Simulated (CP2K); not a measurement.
**HF/6-311+G(d,p) run of PF3 (SMILES FP(F)F)**

What is the energy change on altering one bond length of PF3 at HF/6-311+G**? 

The calculation is run with CP2K 2026.2.

3 further runs of the same task are left out: 3 that didn't finish.

**Measured values to compare with.**

NIST CCCBDB quotes, for the gas: dipole moment 1.03 D.

How close the calculation comes is told below.

**1. Starting point**

The species is PF3 (4 atoms), meant as a singlet with charge 0. SMILES: `FP(F)F`. The coordinates come from a PBE0-D4/def2-TZVP relaxation.

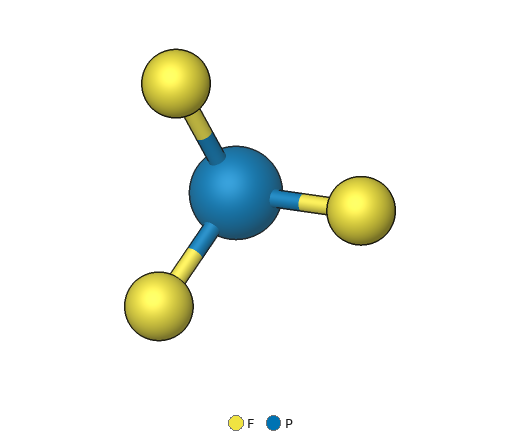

The structure, seen from a chosen angle (fluorine yellow, phosphorus blue).

**2. The energy at HF/6-311+G(d,p)**

The input, job.inp:

```
&FORCE_EVAL
  METHOD Quickstep
  &DFT
    BASIS_SET_FILE_NAME ./6_311pgss.basis
    POTENTIAL_FILE_NAME POTENTIAL
    CHARGE 0
    MULTIPLICITY 1
    # Quickstep
    &QS
      METHOD GAPW
      EPS_DEFAULT 1.0E-10
    &END QS
    &MGRID
      CUTOFF 280
      REL_CUTOFF 50
      NGRIDS 4
    &END MGRID
    # isolated system
    &POISSON
      PERIODIC NONE
      POISSON_SOLVER WAVELET
    &END POISSON
    &SCF
      SCF_GUESS ATOMIC
      EPS_SCF 1.0E-06
      MAX_SCF 30
      &OT ON
        MINIMIZER CG
        PRECONDITIONER FULL_SINGLE_INVERSE
      &END OT
      &OUTER_SCF
        EPS_SCF 1.0E-06
        MAX_SCF 5
      &END OUTER_SCF
    &END SCF
    # functional
    &XC
      &XC_FUNCTIONAL NONE
      &END XC_FUNCTIONAL
      &HF
        FRACTION 1
        &SCREENING
          EPS_SCHWARZ 1.0E-10
          SCREEN_ON_INITIAL_P F
        &END SCREENING
        &INTERACTION_POTENTIAL
          POTENTIAL_TYPE COULOMB
        &END INTERACTION_POTENTIAL
        &MEMORY
          MAX_MEMORY 1050
        &END MEMORY
      &END HF
    &END XC
    &PRINT
      &MOMENTS
        PERIODIC F
        REFERENCE COM
        MAX_MOMENT 1
      &END MOMENTS
      &MO_CUBES
        NLUMO 3
        NHOMO -1
        WRITE_CUBE F
      &END MO_CUBES
      &LOWDIN ON
      &END LOWDIN
      &HIRSHFELD OFF
      &END HIRSHFELD
    &END PRINT
  &END DFT
  # structure
  &SUBSYS
    # box in angstrom
    &CELL
      ABC [angstrom] 13.5 13.5 13.5
      PERIODIC NONE
    &END CELL
    &COORD
      SCALED T
      F    0.57023333   0.43795926   0.55942593
      P    0.48638889   0.51038889   0.52370741
      F    0.42976667   0.43549259   0.45487778
      F    0.54731481   0.56450741   0.44057407
    &END COORD
    &KIND F
      BASIS_SET 6-311pGss
      POTENTIAL ALL
      LEBEDEV_GRID 194
      RADIAL_GRID 100
    &END KIND
    &KIND P
      BASIS_SET 6-311pGss
      POTENTIAL ALL
      LEBEDEV_GRID 194
      RADIAL_GRID 100
    &END KIND
  &END SUBSYS
&END FORCE_EVAL
&GLOBAL
  PROJECT_NAME job
  RUN_TYPE ENERGY
  PRINT_LEVEL MEDIUM
&END GLOBAL
```

The run is started by

```
$ OMP_NUM_THREADS=1 cp2k.psmp -i job.inp -o job.out
```

What it wrote (excerpt; [...] marks lines left out):

```text
CP2K| version string:                                       CP2K version 2026.2
[...]
 GLOBAL| Method name                                                        CP2K
[...]
 GLOBAL| Run type                                                         ENERGY
[...]
 DFT| Spin restricted Kohn-Sham (RKS) calculation                            RKS
 DFT| Multiplicity                                                             1
[...]
 DFT| Charge                                                                   0
[...]
 QS| Method:                                                                GAPW
[...]
 QS| Density cutoff [a.u.]:                                                140.0
[...]
 QS| Relative density cutoff [a.u.]:                                        25.0
[...]
                             - Atoms:                                          4
[...]
                             - Spherical basis functions:                     96
[...]
 Number of electrons:                                                         42
[...]
     1 OT CG       0.80E-01   16.3     0.75688506      -615.7420403433 -6.16E+02
[...]
     4 OT CG       0.83E-02    1.4     0.00000088      -639.2310468190 -9.32E-12
  *** SCF run converged in     4 steps ***
[...]
  Overlap energy of the core charge distribution:               0.00000010096506
  Self energy of the core charge distribution:               -461.29790893607498
  Core Hamiltonian energy:                                   -207.64323001862951
  Hartree energy:                                              63.34366175037133
  Exchange-correlation energy:                                  0.00000000000000
  Hartree-Fock Exchange energy:                               -53.02120058789676
[...]
                     Mulliken Population Analysis
 #  Atom  Element  Kind  Atomic population                           Net charge
       1     F        1          9.299902                             -0.299902
       2     P        2         14.100220                              0.899780
       3     F        1          9.299966                             -0.299966
       4     F        1          9.299912                             -0.299912
 # Total charge                             42.000000                  0.000000
[...]
  Dipole moment [Debye]
    X= -0.8410194E+00 Y=  0.8897549E+00 Z=  0.1109670E+01  Total=      1.6523756
[...]
 HOMO - LUMO gap [eV] :   14.633464
 ENERGY| Total FORCE_EVAL ( QS ) energy [hartree]           -639.231046819035100
[...]
```

Run time: 5.4 min. Hardware: 1 thread of Arm Neoverse V1, shared host; peak memory 0.88 GiB.

**3. The distorted shape at the same level**

The input, run.inp:

```
&GLOBAL
  PROJECT run
  RUN_TYPE ENERGY
  PRINT_LEVEL MEDIUM
&END GLOBAL

&FORCE_EVAL
  METHOD QS
  &DFT
    BASIS_SET_FILE_NAME ./6_311pgss.basis
    POTENTIAL_FILE_NAME POTENTIAL
    &QS
      METHOD GAPW
      EPS_DEFAULT 1.0E-10
    &END QS
    ! plane-wave cutoff in Ry
    &MGRID
      CUTOFF 280
      REL_CUTOFF 50
      NGRIDS 4
    &END MGRID
    ! isolated system
    &POISSON
      PERIODIC NONE
      POISSON_SOLVER WAVELET
    &END POISSON
    ! SCF settings
    &SCF
      SCF_GUESS ATOMIC
      EPS_SCF 1.0E-06
      MAX_SCF 40
      &OT
        MINIMIZER CG
        PRECONDITIONER FULL_SINGLE_INVERSE
        LINESEARCH 3PNT
      &END OT
      &OUTER_SCF
        EPS_SCF 1.0E-06
        MAX_SCF 10
      &END OUTER_SCF
    &END SCF
    &XC
      &XC_FUNCTIONAL NONE
      &END XC_FUNCTIONAL
      ! exact exchange
      &HF
        FRACTION 1
        &SCREENING
          EPS_SCHWARZ 1.0E-10
        &END SCREENING
        &MEMORY
          MAX_MEMORY 1050
        &END MEMORY
      &END HF
    &END XC
    &PRINT
      &MOMENTS
        PERIODIC F
        REFERENCE COM
        MAX_MOMENT 1
      &END MOMENTS
      &MO_CUBES
        NLUMO 1
        NHOMO -1
        WRITE_CUBE F
      &END MO_CUBES
      &LOWDIN ON
      &END LOWDIN
      &HIRSHFELD OFF
      &END HIRSHFELD
    &END PRINT
  &END DFT
  ! structure
  &SUBSYS
    &CELL
      ABC 13.8 13.8 13.8
      PERIODIC NONE
    &END CELL
    &COORD
      SCALED T
      F    0.56501551   0.42607178   0.57846667
      P    0.48299377   0.49692685   0.54352464
      F    0.42760246   0.42365873   0.47619130
      F    0.57239754   0.57634127   0.42153333
    &END COORD
    &KIND F
      BASIS_SET 6-311pGss
      POTENTIAL ALL
      LEBEDEV_GRID 194
      RADIAL_GRID 100
    &END KIND
    &KIND P
      BASIS_SET 6-311pGss
      POTENTIAL ALL
      LEBEDEV_GRID 194
      RADIAL_GRID 100
    &END KIND
  &END SUBSYS
&END FORCE_EVAL
```

The run is started by

```
$ OMP_NUM_THREADS=1 cp2k.psmp -i run.inp > run.out 2>&1
```

What it wrote (excerpt; [...] marks lines left out):

```text
CP2K| version string:                                       CP2K version 2026.2
[...]
 GLOBAL| Method name                                                        CP2K
[...]
 GLOBAL| Run type                                                         ENERGY
[...]
 DFT| Spin restricted Kohn-Sham (RKS) calculation                            RKS
 DFT| Multiplicity                                                             1
[...]
 DFT| Charge                                                                   0
[...]
 QS| Method:                                                                GAPW
[...]
 QS| Density cutoff [a.u.]:                                                140.0
[...]
 QS| Relative density cutoff [a.u.]:                                        25.0
[...]
                             - Atoms:                                          4
[...]
                             - Spherical basis functions:                     96
[...]
 Number of electrons:                                                         42
[...]
     1 OT CG       0.64E-01   16.3     0.76370429      -613.7170178398 -6.14E+02
[...]
    30 OT CG       0.51E-02    1.7     0.00000093      -639.1046612684 -6.59E-12
  *** SCF run converged in    30 steps ***
[...]
  Overlap energy of the core charge distribution:               0.00000006729450
  Self energy of the core charge distribution:               -461.29790893607498
  Core Hamiltonian energy:                                   -208.24832996971901
  Hartree energy:                                              63.83303156707404
  Exchange-correlation energy:                                  0.00000000000000
  Hartree-Fock Exchange energy:                               -52.79275312635871
[...]
                     Mulliken Population Analysis
 #  Atom  Element  Kind  Atomic population                           Net charge
       1     F        1          9.200364                             -0.200364
       2     P        2         13.961692                              1.038308
       3     F        1          9.200428                             -0.200428
       4     F        1          9.637516                             -0.637516
 # Total charge                             42.000000                  0.000000
[...]
 HOMO - LUMO gap [eV] :   12.277516
 ENERGY| Total FORCE_EVAL ( QS ) energy [hartree]           -639.104661268391965
[...]
```

It took 11 min on 1 thread of Arm Neoverse V1, shared host; peak memory 1 GiB.

**4. Results**

At HF/6-311+G**:

```
                                                         quantity          value
                                        first shape: total energy  -639.23105 Eh
                                       first shape: dipole moment         1.65 D
                                         first shape: HOMO energy      -12.94 eV
                                         first shape: LUMO energy        1.69 eV
                                       first shape: HOMO–LUMO gap       14.63 eV
                                    distorted shape: total energy  -639.10466 Eh
                                   distorted shape: dipole moment         6.20 D
                                     distorted shape: HOMO energy      -13.11 eV
                                     distorted shape: LUMO energy       -0.83 eV
                                   distorted shape: HOMO–LUMO gap       12.28 eV
energy change with the P2–F4 bond stretched from 1.572 to 2.357 Å       3.439 eV
```

What this shows: With the P2–F4 bond stretched from 1.572 to 2.357 Å the energy rises by 3.44 eV (332 kJ/mol). The first shape isn't relaxed at this level, so the change isn't measured from a minimum. Experiment gives 1.03 D for the dipole moment (NIST CCCBDB), so the computed value is 0.62 D (60 %) too high.
